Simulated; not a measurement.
# The band structure of KTaO₃

KTaO₃ (space group Pm3̄m, No. 221), a = 3.988 Å. The bands below were calculated with the PBE functional (a plane-wave cutoff of 420 eV and 6 × 6 × 6 k-points). Dots are the computed points. Zero is the top of the valence band.

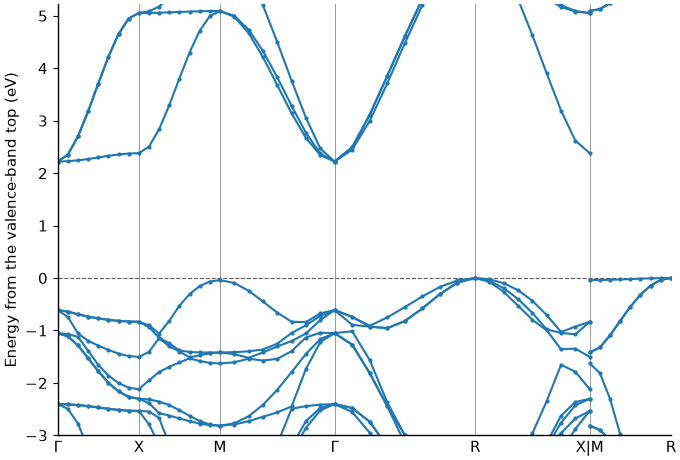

**Where on the path does the valence band peak?** At R.

**Where does the lowest empty state lie?** At Γ.

**Is the gap on this path direct, and how large is it?** Indirect, 2.22 eV; the smallest vertical gap is 2.83 eV.

PBE as a rule gives too small a gap, so the measured one is probably larger. The run leaves out spin–orbit coupling, which for Ta splits and shifts bands noticeably.

Run time: 1.1 s on 4 threads of Intel Xeon Platinum 8488C (Sapphire Rapids), shared host (SCF and bands, PBE, KTaO3, 5 atoms, k-mesh 6×6×6, cutoff 420 eV).
